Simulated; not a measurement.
Consider LiVS2 (P-3m1).

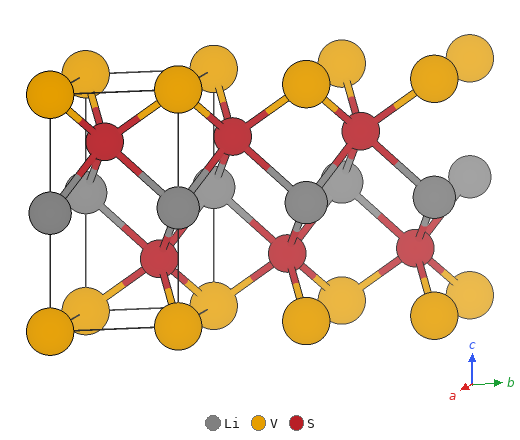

The structure (lithium grey, vanadium orange, sulfur red). Bonds to atoms that aren't drawn are left out. 1×3×1 cells are drawn. Some periodic images of atoms are drawn too.

The structure is trigonal, space group P-3m1 (No. 164). Conventional cell: a = 3.380 Å, b = 3.380 Å, c = 6.138 Å, α = 90.00°, β = 90.00°, γ = 120.00°. Nearest to Li lie 6 S at 2.54 Å. V has 6 S at 2.43 Å nearest. Nearest to S lie 3 V at 2.43 Å and 3 Li at 2.54 Å. Farther neighbours and most contacts between anions are not listed.

```
Li V S
1.0
     2.39023    0.00000   -2.39023
    -2.39023    2.39023    0.00000
     3.54383    3.54383    3.54383
Li V S
1 1 2
Cartesian
  1.7719 1.7719 1.7719
  0.0000 0.0000 0.0000
  0.0361 2.4263 0.0361
  3.5078 3.5078 1.1175
```

The cell and positions come from the Crystallography Open Database and are kept as given unless a step says otherwise. PAW set soft_2, made with PBE.

A constrained-RPA run (non-magnetic LDA; V t2g + anion p, bands v7 to c2, 6×6×4 mesh, medium accuracy) builds 9 functions on bands 7.4 eV wide, with 14.0 electrons in the window. The bare on-site interaction is 16.7 eV and the bare J 0.59 eV.

Q: What U and J survive the screening?

On the V t2g shell, U = 3.44 eV (21 % of the bare value), U′ = 2.52 eV, J = 0.45 eV.

The parent state is non-magnetic and the interaction static (zero frequency); U depends on the window and the orbitals, so it belongs to this model alone. A window that holds the anion p bands defines a model with explicit ligands; its U belongs to that model and is not the U of DFT+U.

Cost of the run (SCF and constrained RPA, LDA, LiVS2, 4 atoms, k-mesh 12×12×4, cutoff 420 eV, screening k-mesh 6×6×4): 24 min of wall time on 4 threads of Arm Neoverse V1, shared host.

[Paths, hosts, dates, memory and timing lines, banners, echoed tables and standing remarks are left out of the program output.]

[Logs are printed without paths, hosts, clocks, repeated set-up lines and the standing remarks that a program may print on its own settings, such as how far it seeks lower states.]

[Runs of the session that timed out or met a known fault of the program may be left out.]

[Hosts, paths, dates, database ids (printed as entryN), source tags and the programs' standing remarks are cut or masked in the printed files.]
